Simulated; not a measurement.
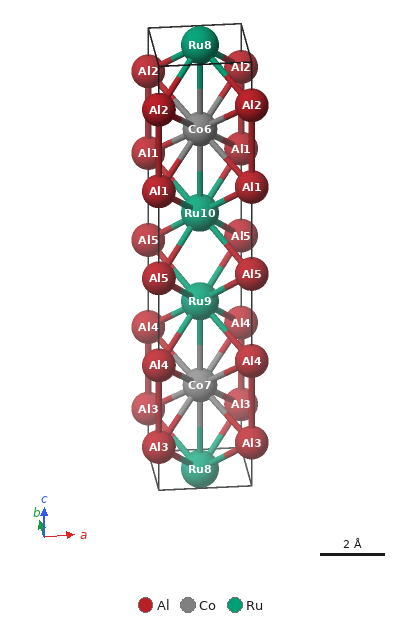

Figure 1. The structure as given in the input (ball-and-stick view of the cell of the calculation, seen at an oblique angle; atoms are numbered from 1 in the order of the input). An atom can appear more than once, as a periodic image.

Al$_{5}$Co$_{2}$Ru$_{3}$: band-structure calculation

Al$_{5}$Co$_{2}$Ru$_{3}$ (P4/mmm, 10 atoms in the cell), computed with DFT PBE, scalar-relativistic, plane waves, PAW, no spin polarisation.

The structure was made by a generator, so it may or may not be a known phase. Figures and captions count atoms from 1; the log counts them from 0 in places.

**Input**
```yaml
crystal:
  lattice:
    - [2.9546497774, 0.0, 0.0]
    - [0.0, 2.9546497774, 0.0]
    - [0.0, 0.0, 14.7157492787]
  atoms:
    - { symbol: Al, position: [0.0, 0.0, 0.7053121873] }
    - { symbol: Al, position: [0.0, 0.0, 0.8978968682] }
    - { symbol: Al, position: [0.0, 0.0, 0.1021031318] }
    - { symbol: Al, position: [0.0, 0.0, 0.2946878127] }
    - { symbol: Al, position: [0.0, 0.0, 0.5] }
    - { symbol: Co, position: [0.5, 0.5, 0.8018851931] }
    - { symbol: Co, position: [0.5, 0.5, 0.1981148069] }
    - { symbol: Ru, position: [0.5, 0.5, 0.0] }
    - { symbol: Ru, position: [0.5, 0.5, 0.3956163931] }
    - { symbol: Ru, position: [0.5, 0.5, 0.6043836069] }
basis:
  ecutwfc: 420
kpoints:
  mp_grid: { grid: [12, 12, 4] }
  band_path:
    path:
      - [[0.0, 0.0, 0.0], [0.0, 0.5, 0.0], [0.5, 0.5, 0.0], [0.0, 0.0, 0.0], [0.0, 0.0, 0.5], [0.0, 0.5, 0.5], [0.5, 0.5, 0.5], [0.0, 0.0, 0.5]]
      - [[0.0, 0.5, 0.0], [0.0, 0.5, 0.5]]
      - [[0.5, 0.5, 0.0], [0.5, 0.5, 0.5]]
    npoints: 14
hamiltonian:
  xc: pbe
scf:
  occupations: { method: gaussian, width: 0.1 }
  n_extra_bands: 25
output:
  forces: true
  stress: true
  eigenvalues: true
  populations: true
  dos: { projected: true, de: 0.02, nscf_kmesh: { grid: [15, 15, 5] } }
  bader: true
  write_density: true
  write_potential: true
  elf: true
  volumetric_format: npy
```

Command:
```bash
dft run input.yaml --threads 4 --pin off --max-ram 8192MiB --backend cpu --events-out ev --progress --plain --runs-dir out
```

**Log**
```
scf.n_extra_bands = 25 over 49 filled bands (N_el = 97.0): the run solves 74 bands
Engine: dft, x86_64-unknown-linux-gnu
Pseudopotentials: kind: paw
Pseudopotential: Al, paw, valence charge 3, recommended cutoff 420 eV (normal), Al.paw
Pseudopotential: Co, paw, valence charge 17, recommended cutoff 420 eV (normal), Co.paw
Pseudopotential: Ru, paw, valence charge 16, recommended cutoff 420 eV (normal), Ru.paw
Functional definition: PBE
  parameter kappa = 0.804
  parameter beta = 0.06672455060314922
  exchange = pbe_x(kappa = kappa, mu = beta*pi^2/3)
  correlation = pbe_c(beta = beta)
Crystal: 10 atoms, lattice volume = 128.468 Å³
Basis set: ecut = 420 eV, 2437 PW (Γ), exchange–correlation on 40×40×200 points (8 copies of the dense FFT grid, shifted against one another)
Bands: 74, of which v1, the nominal top of the filled ones, is band 49 counted from 1 (48 counted from 0)
Symmetry: 16 space group operations
Space group: P4/mmm (ITA 123), of the structure as read, at distance tolerance 5.0e-5 Å
k-points: 84 of 576
Non-local potential: Al, projectors of the file, l = 0: 2, l = 1: 2, l = 2: 1
Non-local potential: Co, projectors of the file, l = 0: 3, l = 1: 2, l = 2: 3, l = 3: 1
Non-local potential: Ru, projectors of the file, l = 0: 3, l = 1: 2, l = 2: 2, l = 3: 1
PAW form: soft (Blöchl's): semilocal exchange-correlation on the pseudo side does not see the compensation charge
PAW one-centre angular grid: Al, 110 points (default); XC on 64 Gauss nodes
PAW one-centre angular grid: Co, 590 points (default); XC on 64 Gauss nodes
PAW one-centre angular grid: Ru, 590 points (default); XC on 64 Gauss nodes
Initial density: superposition of atomic densities (neutral atoms: chi_scale 0, normalization atom), corrected by the library's trained network
Initial wavefunctions: pseudopotential atomic-orbital guess
Functional: x = pbe(κ = 0.804, μ = 0.2195149727645171), c = pbe(β = 0.06672455060314922)
SCF iter   1: F=—  HF=-30582.040639 eV  |F-HF|=—  |Δ(HF+E_count)|=         —  Δρ=1.00e-2  dr2=1.13e-1  ethr=1.77e-3  ⟨swp⟩=5.1  Hψ=24340  notcnv=0  defer=745
preconditioner: auto → Kerker (q_TF=auto, 2.603 Å⁻¹)  [metal: Δε(μ)=0.009 eV  Ē_g=9.369 eV  σ=0.100 eV  W_gap=0.05  n_scr=40 (ndim 8)  ℏωp=24.7 eV  f_vac=0.000  D(μ)=6.83/eV (n_scr^D=70)]
SCF iter   2: F=—  HF=-30582.034282 eV  |F-HF|=—  |Δ(HF+E_count)|=   6.36e-3  Δρ=4.69e-3  dr2=2.87e-2  ethr=1.17e-4  ⟨swp⟩=1.0  Hψ=7224  notcnv=0  defer=845
SCF iter   3: F=—  HF=-30582.032638 eV  |F-HF|=—  |Δ(HF+E_count)|=   1.64e-3  Δρ=5.03e-4  dr2=4.06e-4  ethr=2.96e-5  ⟨swp⟩=1.2  Hψ=4722  notcnv=0  defer=845
SCF iter   4: F=—  HF=-30582.032617 eV  |F-HF|=—  |Δ(HF+E_count)|=   2.11e-5  Δρ=2.00e-4  dr2=1.04e-4  ethr=4.19e-7  ⟨swp⟩=2.0  Hψ=8268  notcnv=0  defer=845
SCF iter   5: F=—  HF=-30582.032613 eV  |F-HF|=—  |Δ(HF+E_count)|=   3.87e-6  Δρ=7.20e-5  dr2=7.49e-6  ethr=1.07e-7  ⟨swp⟩=1.8  Hψ=6209  notcnv=0  defer=845
SCF iter   6: F=—  HF=-30582.032412 eV  |F-HF|=—  |Δ(HF+E_count)|=   2.01e-4  Δρ=2.25e-5  dr2=1.71e-6  ethr=7.72e-9  ⟨swp⟩=2.1  Hψ=6724  notcnv=0  defer=845
SCF iter   7: F=—  HF=-30582.032412 eV  |F-HF|=—  |Δ(HF+E_count)|=   1.86e-7  Δρ=1.76e-5  dr2=4.65e-7  ethr=1.76e-9  ⟨swp⟩=2.0  Hψ=6328  notcnv=0  defer=845
SCF iter   8: F=-30582.032412 eV  HF=-30582.032412 eV  |F-HF|=2.86e-8  |Δ(HF+E_count)|=   1.75e-8  Δρ=6.69e-6  dr2=3.88e-8  ethr=1.03e-10  ⟨swp⟩=14.0  Hψ=46835  notcnv=0
SCF 1 converged in 8 iterations: F = -30582.032412 eV  dr2 = 3.88e-8
  greatest PAW one-centre occupation: 1.000 electrons in one spin orbital (limit 2), on the Co atom at site 6 (counted from 0), in its partial waves of l = 1
```

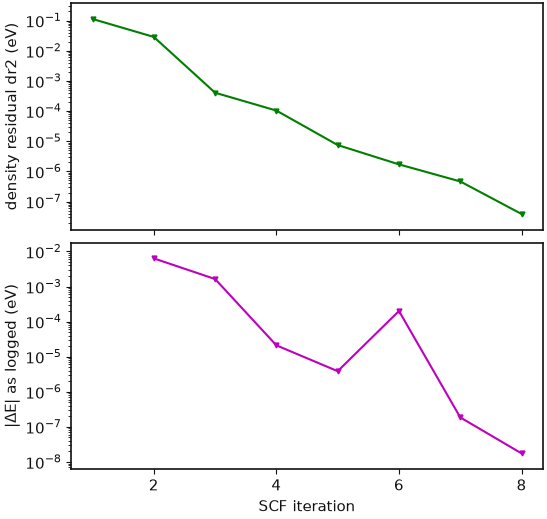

Figure 2. Convergence of the self-consistent field: density residual dr2 and size of the energy change against the SCF iteration. The residual falls at every step.

```
NSCF: frozen V_eff on 129 k-points
NSCF: frozen V_eff on 108 k-points
SCF converged after 8 iterations
Free energy (F): -30582.032412 eV
Harris-Foulkes:  -30582.032412 eV  (|F-HF|=2.86e-8)
Internal energy: -30581.998559 eV  (E = F + TS)
E sigma→0 (E₀):  -30582.015485 eV
Entropy (-TS):   -0.033853 eV (-3.385 meV/atom)
Fermi energy:    15.177738 eV
--- Per-component energies (eV) ---
  E_band       = -938.975524
  E_kinetic    = 2593.608935
  E_local      = -12953.684641  (includes V_loc(G=0)·N_el)
  E_nonlocal   = 1997.644454
  E_hartree    = 5191.295434
  E_xc         = -1097.051444
  E_vxc        = -1284.311876  (∫ρ·V_xc dr)
  E_paw        = -15757.988601  (= ΣΔE_a)
  E_vpaw       = -1674.800923  (= ΣTr[D̂ρ^β])
  E_aug_tail   = -0.000332  (compensation charges beyond the density's cutoff)
  E_ewald      = -10555.822365
  E_smearing   = -0.033853  (= −TS)
  E_closure    = 0.000000  (closes the sum)
  Σ components = -30582.032412   (vs F -30582.032412, Δ=0.00e0)
--- Forces (eV/Å), atoms counted from 1 ---
  atom   1  Al     0.00000000     0.00000000    -0.00032924
  atom   2  Al     0.00000000     0.00000000     0.00160892
  atom   3  Al     0.00000000     0.00000000    -0.00160892
  atom   4  Al     0.00000000     0.00000000     0.00032924
  atom   5  Al    -0.00000000     0.00000000     0.00000000
  atom   6  Co     0.00000000     0.00000000    -0.00093820
  atom   7  Co     0.00000000     0.00000000     0.00093820
  atom   8  Ru    -0.00000000    -0.00000000     0.00000000
  atom   9  Ru     0.00000000     0.00000000     0.00023571
  atom  10  Ru     0.00000000     0.00000000    -0.00023571
  max |Σ_I F_I| component: 2.71e-20 eV/Å
--- Stress (GPa, compression-positive) ---
       -0.018282       0.000000       0.000000
        0.000000      -0.018282       0.000000
        0.000000       0.000000      -0.003266
  P = ⅓ Tr σ = -0.0133 GPa (-0.133 kbar)
--- Band table (eV; the first three rows and the last of 84) ---
  k-point 0: bands = ["-79.2236", "-79.2235", "-56.6144", "-56.5893", "-56.5837", "-42.5390", "-42.5390", "-42.5390", "-42.5390", "-42.4986", "-42.4986", "-26.6916", "-26.6679", "-26.6107", "-26.5694", "-26.5694", "-26.5342", "-26.5342", "-26.5278", "-26.5278", "5.0986", "5.7035", "6.0792", "7.9432", "7.9793", "10.5192", "10.5555", "11.5533", "11.7095", "11.8005", "12.0473", "12.2652", "12.4927", "13.0168", "13.0650", "13.7964", "13.7964", "13.8185", "13.8185", "14.4438", "14.4438", "14.5553", "14.5553", "14.6078", "14.6117", "15.0685", "15.0685", "15.5367", "15.5455", "15.6443", "16.4574", "16.6690", "18.1768", "19.1555", "21.0580", "21.0580", "21.2989", "22.0804", "22.0804", "22.5195", "22.5195", "22.9239", "23.1144", "23.9473", "24.7535", "24.8825", "24.8825", "24.9786", "24.9786", "25.3331", "25.3435", "26.1917", "27.5116", "28.4932"]
  k-point 1: bands = ["-79.2236", "-79.2236", "-56.6144", "-56.5893", "-56.5837", "-42.5390", "-42.5390", "-42.5390", "-42.5390", "-42.4986", "-42.4986", "-26.6916", "-26.6679", "-26.6107", "-26.5694", "-26.5694", "-26.5342", "-26.5342", "-26.5278", "-26.5278", "5.1393", "5.5290", "6.3406", "7.3592", "8.6062", "9.9420", "11.0110", "11.5158", "11.7135", "11.7940", "12.0506", "12.2894", "12.4631", "13.0094", "13.0717", "13.7313", "13.7313", "13.9289", "13.9289", "14.2861", "14.2861", "14.6079", "14.6116", "14.7067", "14.7067", "15.0290", "15.0290", "15.5374", "15.5447", "15.6444", "16.4674", "16.7009", "17.9030", "19.5890", "21.0277", "21.1351", "21.1351", "21.7735", "21.7735", "22.9153", "22.9153", "22.9184", "23.1196", "23.9468", "24.2223", "24.2223", "24.7655", "25.3199", "25.5172", "25.6132", "25.6132", "26.1097", "27.5098", "27.8030"]
  k-point 2: bands = ["-79.2236", "-79.2235", "-56.6144", "-56.5893", "-56.5837", "-42.5390", "-42.5390", "-42.5390", "-42.5390", "-42.4986", "-42.4986", "-26.6916", "-26.6679", "-26.6107", "-26.5694", "-26.5694", "-26.5342", "-26.5342", "-26.5278", "-26.5278", "5.2127", "5.3781", "6.7315", "6.8862", "9.1935", "9.3662", "11.2520", "11.4341", "11.7181", "11.7869", "12.0537", "12.3313", "12.4158", "13.0033", "13.0772", "13.7059", "13.7059", "14.0591", "14.0591", "14.1283", "14.1283", "14.6079", "14.6115", "14.8304", "14.8304", "14.9577", "14.9577", "15.5382", "15.5439", "15.6444", "16.4764", "16.7433", "17.6965", "20.1885", "20.5177", "21.2855", "21.2855", "21.5011", "21.5011", "22.9132", "23.1244", "23.4612", "23.4612", "23.6160", "23.6160", "23.9462", "24.7780", "25.3061", "25.8119", "25.9031", "25.9946", "25.9946", "27.3905", "27.3905"]
  k-point 83: bands = ["-79.2201", "-79.2201", "-56.5781", "-56.5529", "-56.5476", "-42.5636", "-42.5636", "-42.5636", "-42.5636", "-42.4938", "-42.4938", "-26.7753", "-26.7753", "-26.7404", "-26.7404", "-26.7319", "-26.7319", "-26.6393", "-26.6185", "-26.5647", "9.3616", "9.4657", "9.9530", "10.8329", "10.8329", "10.9930", "11.0842", "11.0842", "11.2717", "11.6491", "11.6491", "12.5108", "12.5582", "12.7151", "12.7151", "12.9930", "12.9930", "14.2525", "14.3268", "14.6490", "14.6490", "14.7696", "14.7696", "15.1358", "15.1360", "15.8653", "16.8610", "16.8847", "16.8847", "16.8956", "16.9304", "17.1676", "17.1676", "17.8471", "18.1139", "18.2545", "18.6490", "18.7113", "18.8251", "18.8251", "18.9074", "20.0379", "20.0528", "20.2864", "20.5914", "22.3184", "22.3184", "22.7268", "23.0251", "24.0277", "24.0277", "24.1306", "25.3969", "25.3969"]
--- Löwdin populations: 10 sites ---
  site symbol       q [e]
     0     Al      3.0367
     1     Al      3.0356
     2     Al      3.0356
     3     Al      3.0367
     4     Al      2.8691
     5     Co     16.5755
     6     Co     16.5755
     7     Ru     16.0867
     8     Ru     16.0595
     9     Ru     16.0595
  spilling = 0.006492 (of n_electrons = 97.000000)
--- Bader charges: 10 sites ---
  site symbol  charge [e]  shift [e]
     0     Al      1.8268     0.0002
     1     Al      1.8184     0.0002
     2     Al      1.8184     0.0002
     3     Al      1.8269     0.0002
     4     Al      1.9333     0.0000
     5     Co     -1.5258     0.0005
     6     Co     -1.5258     0.0005
     7     Ru     -2.0944     0.0000
     8     Ru     -2.0390     0.0000
     9     Ru     -2.0390     0.0000
  estimated error of the sums over rays = 6.2e-4 e
```

**File populations.tsv**
```
# site	symbol	l	j	q
# orbitals = lowdin
# n_electrons = 97.000000
# spilling = 0.006492
0	Al	0_3S	-	0.835340
0	Al	1_3P	-	2.201405
1	Al	0_3S	-	0.836765
1	Al	1_3P	-	2.198814
2	Al	0_3S	-	0.836765
2	Al	1_3P	-	2.198814
3	Al	0_3S	-	0.835340
3	Al	1_3P	-	2.201405
4	Al	0_3S	-	0.783905
4	Al	1_3P	-	2.085236
5	Co	0_3S	-	1.962591
5	Co	0_4S	-	0.492344
5	Co	1_3P	-	5.990927
5	Co	2_3D	-	8.129617
6	Co	0_3S	-	1.962591
6	Co	0_4S	-	0.492344
6	Co	1_3P	-	5.990927
6	Co	2_3D	-	8.129617
7	Ru	0_4S	-	1.910439
7	Ru	0_5S	-	0.506592
7	Ru	1_4P	-	5.980069
7	Ru	2_4D	-	7.689565
8	Ru	0_4S	-	1.910522
8	Ru	0_5S	-	0.504556
8	Ru	1_4P	-	5.980054
8	Ru	2_4D	-	7.664319
9	Ru	0_4S	-	1.910522
9	Ru	0_5S	-	0.504556
9	Ru	1_4P	-	5.980054
9	Ru	2_4D	-	7.664319
```

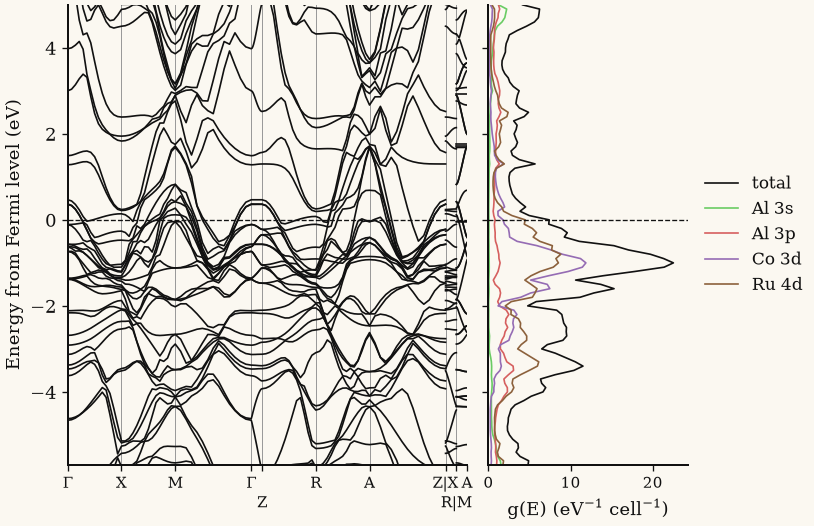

Figure 3. Band structure along Γ–X–M–Γ–Z–R–A–Z|X–R|M–A and density of states (projected on Löwdin-orthogonalised atomic shells), with energies from the Fermi level. Bands cross the Fermi level: a metal at this level of theory.

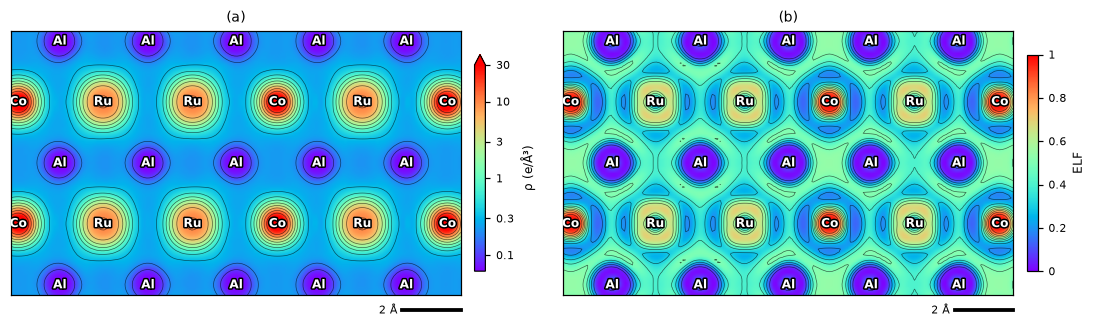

Figure 4. (a) valence pseudo-density; (b) electron localisation function on the (110) plane of the conventional cell. The section cuts through Al, Co and Ru sites. Al–Co (2.52 Å): ρ at the midpoint is about 0.29 e/Å³; the ELF is about 0.40 at the midpoint (no shared electron pair). Al–Ru (2.56 Å): ρ at the midpoint is about 0.38 e/Å³; the ELF is about 0.40 at the midpoint; no shared electron pair. Al–Al (2.83 Å): ρ at the midpoint is about 0.22 e/Å³; the ELF is about 0.55 at the midpoint (no localised pair between them). Co–Ru (2.91 Å): ρ at the midpoint is about 0.26 e/Å³; the ELF is about 0.35 at the midpoint; no shared electron pair. Away from the nuclei the density in this plane falls to 0.21 e/Å³ at its lowest. The strong features right at Co and Ru lie inside the PAW spheres (semicore, d or f shells) and say nothing about bonding. The fields are those of the smooth PAW valence density.

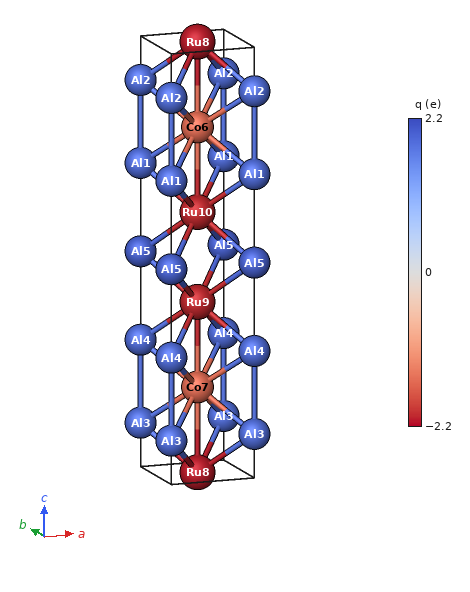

Figure 5. Bader charges, as the colour of each atom (ball-and-stick view of the cell of the calculation, seen slightly off an axis; atoms are numbered from 1 in the order of the input). By element: Al +1.82 to +1.93, Co −1.53 and Ru −2.09 to −2.04 e.

**Summary**

| quantity | value |
| --- | --- |
| outcome | converged |
| space group (tolerance 0.01 Å) | P4/mmm (123) |
| electrons treated | 97 |
| free energy | −30582.0324 eV |
| Fermi energy | 15.178 eV |
| gap on the k-point mesh | none (metallic) |
| pressure | −0.01 GPa |
| largest force (length of the vector) | 0.002 eV/Å |
| hardware | 4 threads of Intel Xeon @ 2.70GHz, 189 GiB of memory available, shared host |
| wall time | 64 s (CPU time 4.1 min) |
| peak memory | 1.2 GiB |

**Remarks**

The run has no spin polarisation, so a magnetic state may lie lower.
